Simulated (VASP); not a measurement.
# Sound and unsound inputs on YSi2Ru2, part 2 of 3

Which changes to a sound input spoil a run on YSi2Ru2, which are harmless, and which give a warning? All runs use LDA. The start is a cell from a database of measured crystal structures.

VASP 6.6.1; LDA; plane waves and PAW (Y_sv, Si, Ru_pv).

Still holding for the runs below: This run has no spin polarisation. Its electron count is odd, so without a moment it is a metal by construction.

So far. Step 2 (Reference run): The pressure is -7.60 GPa and the largest force 1.282 eV/Å, so the cell is not at a minimum at these settings.

The database entry behind the starting cell has ideal inner coordinates that were not refined, so it need not match the best structure at ambient conditions.

**4. Self-consistent run (LDA), changed input**

This run is made with a changed input; what comes of it follows.

INCAR reads:

```
SYSTEM = YSi2Ru2
PREC = Accurate
ENCUT = 400
EDIFF = 1E-06
NELM = 86
ISMEAR = -1
SIGMA = 0.05
LREAL = .FALSE.
ALGO = Normal
GGA = CA
NBANDS = 29
LASPH = .TRUE.
LORBIT = 11
LWAVE = .FALSE.
LCHARG = .FALSE.
KPAR = 4
ISIF = 2
```

POSCAR reads:

```
YSi2Ru2
1.0
   -4.1557000000      0.0000000000      0.0000000000
    0.0000000000      4.1557000000      0.0000000000
    2.0778500000     -2.0778500000     -4.7685500000
Y Si Ru
1 2 2
Direct
    0.0000000000      0.0000000000      0.0000000000
    0.6250000000      0.6250000000      0.2500000000
    0.3750000000      0.3750000000      0.7500000000
    0.7500000000      0.2500000000      0.5000000000
    0.2500000000      0.7500000000      0.5000000000
```

KPOINTS reads:

```
Automatic mesh
0
Gamma
1 1 1
0 0 0
```

The projector-augmented-wave data sets are Y_sv, Si and Ru_pv (LDA family, release 64).

Run with:

```sh
> mpirun -np 4 vasp_std
```

The program printed:

```text
[... set-up lines as in an earlier step ...]
 entering main loop
       N       E                     dE             d eps       ncg     rms          rms(c)
DAV:   1     0.357699782527E+03    0.35770E+03   -0.22871E+04    58   0.134E+03
DAV:   2    -0.245263488536E+02   -0.38223E+03   -0.37008E+03    63   0.398E+02
DAV:   3    -0.396761201061E+02   -0.15150E+02   -0.14543E+02    76   0.725E+01
DAV:   4    -0.405086014795E+02   -0.83248E+00   -0.83200E+00    92   0.104E+01
DAV:   5    -0.405192092158E+02   -0.10608E-01   -0.10607E-01    76   0.150E+00    0.356E+01
DAV:   6    -0.388752948347E+02    0.16439E+01   -0.14350E+01    66   0.223E+01    0.181E+01
DAV:   7    -0.386689921682E+02    0.20630E+00   -0.12294E+01    74   0.170E+01    0.201E+01
DAV:   8    -0.380256524040E+02    0.64334E+00   -0.73070E+00    74   0.122E+01    0.701E+00
DAV:   9    -0.376330582811E+02    0.39259E+00   -0.61614E-01    68   0.370E+00    0.243E+00
DAV:  10    -0.375856946852E+02    0.47364E-01   -0.21143E-01    82   0.174E+00    0.174E+00
DAV:  11    -0.375839768279E+02    0.17179E-02   -0.55647E-03    68   0.448E-01    0.871E-01
DAV:  12    -0.375817068514E+02    0.22700E-02   -0.66176E-03    58   0.328E-01    0.339E-01
DAV:  13    -0.375817169279E+02   -0.10077E-04   -0.19030E-03    58   0.212E-01    0.278E-01
DAV:  14    -0.375814356211E+02    0.28131E-03   -0.12477E-03    58   0.177E-01    0.168E-01
DAV:  15    -0.375812010553E+02    0.23457E-03   -0.26233E-04    58   0.759E-02    0.224E-02
DAV:  16    -0.375811914484E+02    0.96070E-05   -0.14983E-05    92   0.187E-02    0.122E-02
DAV:  17    -0.375811908915E+02    0.55690E-06   -0.34135E-07    29   0.317E-03
   1 F= -.37581191E+02 E0= -.37505725E+02  d E =-.150932E+00
```

It took 8.4 s on 4 MPI ranks of Intel Xeon Platinum 8259CL at 2.50GHz (Skylake/Cascade Lake), shared host; peak memory 0.6 GiB; 24 s of CPU time.

From OUTCAR (step 4):

```text
The static configuration has the point symmetry D_4h.

 Found      1 irreducible k-points:

   k-points           NKPTS =      1   k-points in BZ     NKDIM =      1   number of bands    NBANDS=     29

   NELECT =      47.0000    total number of electrons

 E-fermi :   8.2472

 k-point     1 :       0.0000    0.0000    0.0000
  band No.  band energies     occupation
    ...
     20       7.9516      1.99459
     21       8.0389      1.96944
     22       8.0918      1.91428
     23       8.1883      1.52858
     24       8.1883      1.52858
     25       8.4172      0.06451
     26       9.4885      0.00000
     27      11.4176      0.00000
     28      11.4990      0.00000
     29      11.4990      0.00000

  Total        0.7085097      0.7085097     15.9268357      0.0000000      0.0000000      0.0000000
  in kB       13.7842036     13.7842036    309.8598923      0.0000000      0.0000000      0.0000000
  external PRESSURE =     112.4760998 kB  Pullay stress =       0.0000000 kB

 POSITION                                       TOTAL-FORCE (eV/Angst)
 -----------------------------------------------------------------------------------
      0.00000      0.00000      0.00000         0.000000     -0.000000      0.000000
     -2.07785      2.07785     -1.19214         0.000000     -0.000000     -0.986577
      0.00000      0.00000     -3.57641         0.000000     -0.000000      0.986577
     -2.07785      0.00000     -2.38428         0.000000      0.000000      0.000000
      0.00000      2.07785     -2.38428        -0.000000     -0.000000      0.000000
 -----------------------------------------------------------------------------------
    total drift:                               -0.000000      0.000000     -0.000000

  FREE ENERGIE OF THE ION-ELECTRON SYSTEM (eV)
  ---------------------------------------------------
  free  energy   TOTEN  =       -37.5811908915 eV

  energy  without entropy=      -37.4302585011  energy(sigma->0) =      -37.50572470

 total charge
# of ion       s       p       d       f       tot
--------------------------------------------------
    1        2.154   6.327   1.083   0.049   9.613
    2        0.802   0.972   0.000   0.000   1.774
    3        0.802   0.972   0.000   0.000   1.774
    4        0.347   6.346   6.144   0.000  12.838
    5        0.347   6.346   6.144   0.000  12.838
--------------------------------------------------
tot          4.452  20.962  13.372   0.049  38.836

[... 6 parts as in an earlier step ...]

[... 2 further parts left out ...]
```

Convergence was reached, but on settings outside the sound range, so the numbers are no properties of the crystal.

Against the sound run on this cell (reference run) the energy at zero smearing moves by +1461.9 meV an atom and the pressure by +18.85 GPa.

The fault in the input: one k point for a small cell (k-mesh = [1, 1, 1]). A small cell needs a mesh; Γ alone serves large cells only.

**5. A single point (LDA), changed input, try 2**

A single point gives energy, forces and stress at these settings. Some settings are moved from the usual, to see what they do.

Changes to INCAR since step 4:

```diff
@@ -2,8 +2,8 @@
 PREC = Accurate
-ENCUT = 400
+ENCUT = 250
 EDIFF = 1E-06
-NELM = 86
+NELM = 100
 ISMEAR = -1
 SIGMA = 0.05
-LREAL = .FALSE.
+LREAL = On
 ALGO = Normal
```

POSCAR is that of step 4.

KPOINTS reads:

```
Automatic mesh
0
Gamma
7 7 7
0 0 0
```

Run with:

```sh
> mpirun -np 4 vasp_std
```

The program printed:

```text
[banner, memory and clock lines left out]
running    4 mpi-ranks, on    1 nodes
 distrk:  each k-point on    1 cores,    4 groups
 distr:  one band on    1 cores,    1 groups

 POSCAR found type information on POSCAR Y SiRu
 POSCAR found :  3 types and       5 ions
|                                                                             |
|               ----> ADVICE to this user running VASP <----                  |
|                                                                             |
|     You have a (more or less) 'small supercell' and for smaller cells       |
|     it is recommended to use the reciprocal-space projection scheme!        |
|     The real-space optimization is not efficient for small cells and it     |
|     is also less accurate ...                                               |
|     Therefore, set LREAL=.FALSE. in the INCAR file.                         |
|                                                                             |

 LDA part: xc-table for (Slater(with rela. corr.)+CA(PZ))
 , standard interpolation
 POSCAR, INCAR and KPOINTS ok, starting setup
 FFT: planning ... GRIDC
 FFT: planning ... GRID_SOFT
 FFT: planning ... GRID
 WAVECAR not read
 entering main loop
       N       E                     dE             d eps       ncg     rms          rms(c)
DAV:   1     0.226969656084E+03    0.22697E+03   -0.18032E+04  2752   0.931E+02
DAV:   2    -0.369955997278E+02   -0.26397E+03   -0.25326E+03  2672   0.308E+02
DAV:   3    -0.468687963547E+02   -0.98732E+01   -0.96547E+01  3129   0.537E+01
DAV:   4    -0.472045611789E+02   -0.33576E+00   -0.33499E+00  3360   0.803E+00
DAV:   5    -0.472090448860E+02   -0.44837E-02   -0.44818E-02  2945   0.942E-01    0.333E+01
DAV:   6    -0.452489332104E+02    0.19601E+01   -0.77934E+00  2595   0.172E+01    0.190E+01
DAV:   7    -0.451320883929E+02    0.11684E+00   -0.41747E+00  3455   0.108E+01    0.163E+01
DAV:   8    -0.448031730822E+02    0.32892E+00   -0.18845E+00  2708   0.835E+00    0.533E+00
DAV:   9    -0.447955594151E+02    0.76137E-02   -0.13797E-01  2707   0.203E+00    0.956E-01
DAV:  10    -0.447950894013E+02    0.47001E-03   -0.46002E-03  2868   0.380E-01    0.257E-01
DAV:  11    -0.447950284205E+02    0.60981E-04   -0.81589E-04  2848   0.188E-01    0.103E-01
DAV:  12    -0.447949947192E+02    0.33701E-04   -0.21088E-04  2838   0.941E-02    0.341E-02
DAV:  13    -0.447949936581E+02    0.10611E-05   -0.17593E-05  3112   0.217E-02    0.143E-02
DAV:  14    -0.447949938319E+02   -0.17374E-06   -0.74081E-07  1737   0.512E-03
   1 F= -.44794994E+02 E0= -.44786139E+02  d E =-.177089E-01
```

Run time: 18 s. Hardware: 4 MPI ranks; peak memory 0.57 GiB.

OUTCAR, selected parts (step 5):

```text
   k-points           NKPTS =     40   k-points in BZ     NKDIM =     40   number of bands    NBANDS=     29

   ENCUT  =  250.0 eV  18.37 Ry    4.29 a.u.   5.36  5.36  7.22*2*pi/ulx,y,z

   NELECT =      47.0000    total number of electrons

 E-fermi :   8.3742

 k-point     1 :       0.0000    0.0000    0.0000
  band No.  band energies     occupation
    ...
     20       7.5962      2.00000
     21       7.7013      2.00000
     22       8.0757      1.99491
     23       8.0757      1.99490
     24       8.1719      1.96562
     25       8.5282      0.08791
     26       9.8975      0.00000
     27      11.3065      0.00000
     28      11.3539      0.00000
     29      11.3539      0.00000

  Total       -5.4369389     -5.4369389     -3.8309298      0.0000000     -0.0000000     -0.0000000
  in kB     -105.7767736   -105.7767736    -74.5315332      0.0000000     -0.0000000     -0.0000000
  external PRESSURE =     -95.3616934 kB  Pullay stress =       0.0000000 kB

 POSITION                                       TOTAL-FORCE (eV/Angst)
 -----------------------------------------------------------------------------------
      0.00000      0.00000      0.00000        -0.000000     -0.000000      0.000000
     -2.07785      2.07785     -1.19214         0.000000     -0.000000     -1.284642
      0.00000      0.00000     -3.57641        -0.000000      0.000000      1.284642
     -2.07785      0.00000     -2.38428        -0.000000      0.000000      0.000000
      0.00000      2.07785     -2.38428         0.000000      0.000000      0.000000
 -----------------------------------------------------------------------------------
    total drift:                               -0.000000     -0.000000     -0.000000

  FREE ENERGIE OF THE ION-ELECTRON SYSTEM (eV)
  ---------------------------------------------------
  free  energy   TOTEN  =       -44.7949938319 eV

  energy  without entropy=      -44.7772849501  energy(sigma->0) =      -44.78613939

[... 4 parts as in an earlier step ...]

[... 11 further parts left out ...]
```

The run converged; its settings lie outside those of the reference runs, so its numbers are set aside.

Against the sound run on this cell (reference run) the energy at zero smearing moves by +5.9 meV an atom and the pressure by -1.94 GPa.

Settings moved from the usual: ENCUT = 250 and LREAL = On.

The cutoff falls from 400 to 250 eV, which shrinks the basis; the stress suffers most (Pulay stress), and PAW energies need not rise evenly as the basis shrinks.

**6. Full relaxation (LDA), changed input**

Properties are meant for the cell that this level of theory prefers, so cell and atoms are relaxed first (ISIF = 3) until forces and stress are small; EDIFFG sets the threshold. Some settings are moved from the usual, to see what they do.

INCAR reads:

```
SYSTEM = YSi2Ru2
PREC = Accurate
ENCUT = 400
EDIFF = 1E-06
NELM = 100
ISMEAR = -1
SIGMA = 0.05
LREAL = .FALSE.
ALGO = Normal
GGA = CA
NBANDS = 29
LASPH = .TRUE.
LORBIT = 11
LWAVE = .FALSE.
LCHARG = .FALSE.
KPAR = 4
IBRION = 2
NSW = 60
ISIF = 3
EDIFFG = -0.05
```

POSCAR is that of step 5.

KPOINTS is that of step 5.

Run with:

```sh
> mpirun -np 4 vasp_std
```

The program printed:

```text
[... set-up lines as in an earlier step ...]
 entering main loop
       N       E                     dE             d eps       ncg     rms          rms(c)
DAV:   1     0.334823272018E+03    0.33482E+03   -0.22925E+04  2496   0.131E+03
DAV:   2    -0.311893383219E+02   -0.36601E+03   -0.35224E+03  2569   0.389E+02
DAV:   3    -0.467189561588E+02   -0.15530E+02   -0.15019E+02  3202   0.700E+01
DAV:   4    -0.472503934806E+02   -0.53144E+00   -0.53024E+00  3372   0.106E+01
DAV:   5    -0.472569746064E+02   -0.65811E-02   -0.65796E-02  3050   0.127E+00    0.333E+01
DAV:   6    -0.452806588843E+02    0.19763E+01   -0.79703E+00  2635   0.176E+01    0.190E+01
DAV:   7    -0.451544643440E+02    0.12619E+00   -0.41875E+00  3494   0.111E+01    0.163E+01
DAV:   8    -0.448315400865E+02    0.32292E+00   -0.18809E+00  2752   0.848E+00    0.542E+00
DAV:   9    -0.448248153092E+02    0.67248E-02   -0.13763E-01  2730   0.211E+00    0.980E-01
DAV:  10    -0.448243451043E+02    0.47020E-03   -0.50157E-03  2855   0.418E-01    0.261E-01
DAV:  11    -0.448243116633E+02    0.33441E-04   -0.82328E-04  2808   0.205E-01    0.103E-01
DAV:  12    -0.448242805661E+02    0.31097E-04   -0.19427E-04  2905   0.951E-02    0.324E-02
DAV:  13    -0.448242793275E+02    0.12386E-05   -0.15028E-05  3065   0.222E-02    0.133E-02
DAV:  14    -0.448242794662E+02   -0.13867E-06   -0.71732E-07  1736   0.532E-03
   1 F= -.44824279E+02 E0= -.44815446E+02  d E =-.448243E+02
 curvature:   0.00 expect dE= 0.000E+00 dE for cont linesearch  0.000E+00
 trial: gam= 0.00000 g(F)=  0.159E+00 g(S)=  0.457E+00 ort = 0.000E+00 (trialstep = 0.100E+01)
 search vector abs. value=  0.616E+00
 bond charge predicted
       N       E                     dE             d eps       ncg     rms          rms(c)
DAV:   1    -0.544785398231E+02   -0.96543E+01   -0.18334E+02  2350   0.117E+02    0.413E+01
DAV:   2    -0.477093794399E+02    0.67692E+01   -0.81766E+01  2533   0.622E+01    0.174E+01
DAV:   3    -0.447734258730E+02    0.29360E+01   -0.13799E+01  2779   0.250E+01    0.487E+00
DAV:   4    -0.445479543606E+02    0.22547E+00   -0.14715E+00  3354   0.682E+00    0.467E+00
DAV:   5    -0.445615359850E+02   -0.13582E-01   -0.10846E-01  3405   0.158E+00    0.350E+00
DAV:   6    -0.445814438445E+02   -0.19908E-01   -0.12838E-01  3982   0.134E+00    0.815E-01
DAV:   7    -0.445823013417E+02   -0.85750E-03   -0.64126E-03  2651   0.474E-01    0.526E-01
DAV:   8    -0.445831145805E+02   -0.81324E-03   -0.51854E-03  3687   0.307E-01    0.107E-01
DAV:   9    -0.445830725965E+02    0.41984E-04   -0.38546E-04  2706   0.120E-01    0.804E-02
DAV:  10    -0.445830678197E+02    0.47768E-05   -0.59684E-05  3234   0.384E-02    0.151E-02
DAV:  11    -0.445830680247E+02   -0.20500E-06   -0.49390E-06  3027   0.108E-02
   2 F= -.44583068E+02 E0= -.44576763E+02  d E =0.241211E+00
[...]
3 F= -.44944887E+02 E0= -.44937253E+02  d E =-.120607E+00
[...]
4 F= -.44944968E+02 E0= -.44937360E+02  d E =-.120689E+00
[...]
5 F= -.44960914E+02 E0= -.44953004E+02  d E =-.159457E-01
[...]
6 F= -.44961687E+02 E0= -.44953665E+02  d E =-.167186E-01
 curvature:  -0.57 expect dE=-0.104E-02 dE for cont linesearch -0.414E-06
 trial: gam= 0.05202 g(F)=  0.162E-04 g(S)=  0.182E-02 ort = 0.153E-03 (trialstep = 0.926E+00)
 search vector abs. value=  0.193E-02
 bond charge predicted
       N       E                     dE             d eps       ncg     rms          rms(c)
DAV:   1    -0.449690887816E+02   -0.74024E-02   -0.22511E-01  2328   0.315E+00    0.504E-01
DAV:   2    -0.449642505210E+02    0.48383E-02   -0.11456E-02  2648   0.779E-01    0.273E-01
DAV:   3    -0.449632116151E+02    0.10389E-02   -0.46138E-03  2678   0.518E-01    0.138E-01
DAV:   4    -0.449628416592E+02    0.36996E-03   -0.12387E-03  2893   0.239E-01    0.461E-02
DAV:   5    -0.449628414023E+02    0.25688E-06   -0.81633E-05  2889   0.543E-02    0.257E-02
DAV:   6    -0.449628408618E+02    0.54052E-06   -0.44349E-06  2722   0.120E-02
   7 F= -.44962841E+02 E0= -.44954695E+02  d E =-.115417E-02
 trial-energy change:   -0.001154  1 .order   -0.001178   -0.001703   -0.000653
 step:   1.6913(harm=  1.5015)  dis= 0.00338  next Energy=   -44.963098 (dE=-0.141E-02)
 reached required accuracy - stopping structural energy minimisation
```

It took 96 s on 4 MPI ranks; peak memory 0.9 GiB; 5.9 min of CPU time.

Parts of OUTCAR (step 6):

```text
   NELECT =      47.0000    total number of electrons

 E-fermi :   8.7669

 k-point     1 :       0.0000    0.0000    0.0000
  band No.  band energies     occupation
    ...
     20       7.9447      2.00000
     21       8.2780      1.99989
     22       8.4111      1.99838
     23       8.4111      1.99838
     24       8.5389      1.97928
     25       8.8479      0.33026
     26      10.3388      0.00000
     27      11.8522      0.00000
     28      12.1404      0.00000
     29      12.1404      0.00000

  Total        0.0258229      0.0258229     -0.1695795      0.0000000      0.0000000     -0.0000000
  in kB        0.5193333      0.5193333     -3.4104775      0.0000000      0.0000000     -0.0000000
  external PRESSURE =      -0.7906036 kB  Pullay stress =       0.0000000 kB

 POSITION                                       TOTAL-FORCE (eV/Angst)
 -----------------------------------------------------------------------------------
     -2.05338     -2.05338     -4.72356         0.000000      0.000000      0.000000
     -2.05338      2.05338     -1.23487        -0.000000      0.000000     -0.011778
      0.00000      0.00000     -3.48869         0.000000     -0.000000      0.011778
     -2.05338      0.00000     -2.36178        -0.000000      0.000000      0.000000
      0.00000      2.05338     -2.36178         0.000000     -0.000000      0.000000
 -----------------------------------------------------------------------------------
    total drift:                               -0.000000     -0.000000     -0.000000

  FREE ENERGIE OF THE ION-ELECTRON SYSTEM (eV)
  ---------------------------------------------------
  free  energy   TOTEN  =       -44.9628408618 eV

  energy  without entropy=      -44.9465489249  energy(sigma->0) =      -44.95469489

 reached required accuracy - stopping structural energy minimisation

[... 7 parts as in an earlier step ...]

[... 10 further parts left out ...]
```

CONTCAR:

```
YSi2Ru2
   1.00000000000000
    -4.1067652544754685   -0.0000000000000000   -0.0000000000000000
    -0.0000000000000000    4.1067652544754685    0.0000000000000000
     2.0533826272377342   -2.0533826272377342   -4.7235564844685287
  Y               Si              Ru
     1     2     2
Direct
     1.0000000000000000    0.0000000000000000    1.0000000000000000
     0.6307138500021005    0.6307138500021005    0.2614277000042006
     0.3692861499978997    0.3692861499978997    0.7385722999957993
     0.7500000000000000    0.2500000000000000    0.5000000000000000
     0.2500000000000000    0.7500000000000000    0.5000000000000000
```

The run keeps the 16 symmetry operations of its start, so it cannot find a distortion of lower symmetry.

Step by step:

```tsv
step	energy less that of the first step (eV)	largest force (eV/Å)	pressure (GPa)	volume (Å³)
1	0.0000	1.2825	-7.60	82.35
2	0.2412	1.1193	19.78	73.39
3	-0.1206	0.5076	0.82	78.89
4	-0.1207	0.4868	1.05	78.80
5	-0.1366	0.1058	0.18	79.48
6	-0.1374	0.0130	-0.03	79.66
7	-0.1386	0.0118	-0.08	79.67
```

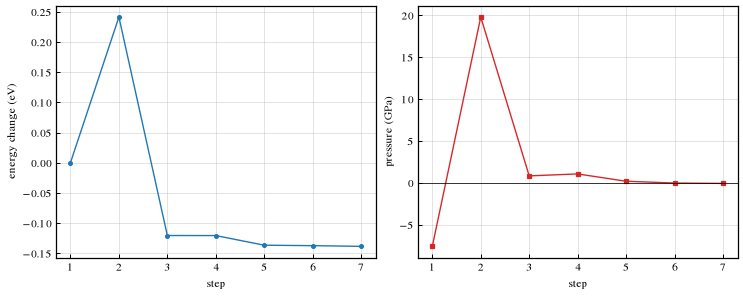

Energy and pressure along the relaxation.

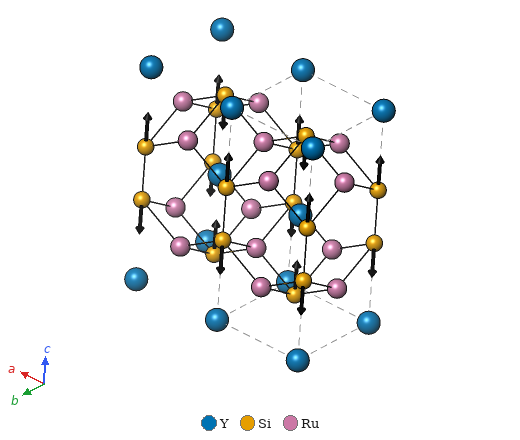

Displacements in the relaxation, exaggerated, measured against the changing cell; the longest in the cell stands for 0.05 Å. 2×1×1 conventional cells are drawn. Some periodic images of atoms are drawn too.

```tsv
conventional cell, symmetrised	before	after	change
a (Å)	4.156	4.107	-1.2 %
b (Å)	4.156	4.107	-1.2 %
c (Å)	9.537	9.447	-0.9 %
volume (Å³/atom)	16.47	15.93	-3.3 %
```

The atoms that moved most (Å, as changes of fractional coordinates times the final cell):

```tsv
atom	dx	dy	dz	length
Si3	0.000	0.000	0.054	0.054
Si2	0.000	0.000	-0.054	0.054
```

Final coordinates:

```xyz
5
Lattice="-4.1068 0.0000 0.0000 0.0000 4.1068 0.0000 2.0534 -2.0534 -4.7236" Properties=species:S:1:pos:R:3 pbc="T T T"
Y     0.0000    0.0000    0.0000
Si   -2.0534    2.0534   -1.2349
Si    0.0000    0.0000   -3.4887
Ru   -2.0534    0.0000   -2.3618
Ru    0.0000    2.0534   -2.3618
```

Numbers from this step:

```
bands                           : 29
free energy (TOTEN)             : -44.96 eV
energy at zero smearing         : -44.95 eV
Fermi energy                    : 8.767 eV
pressure                        : -0.07906 GPa
SCF cycles over all ionic steps : 65
```

It ends with a largest force of 0.012 eV/Å and a pressure of -0.08 GPa.

(Continued in part 3 of 3.)

[Lines on the potential files, build, host, timing and source positions are cut from VASP's logs without a mark.]

[Logs are printed without paths, hosts, clocks, repeated set-up lines and the standing remarks that a program may print on its own settings, such as how far it seeks lower states.]

[Hosts, paths, dates, database ids (printed as entryN), source tags and the programs' standing remarks are cut or masked in the printed files.]

[A measured line is paired with the nearest computed mode of its activity, which favours agreement.]

[In band tables of VASP the shares of atoms and orbitals are scaled to a sum of 1 inside the atoms' spheres.]
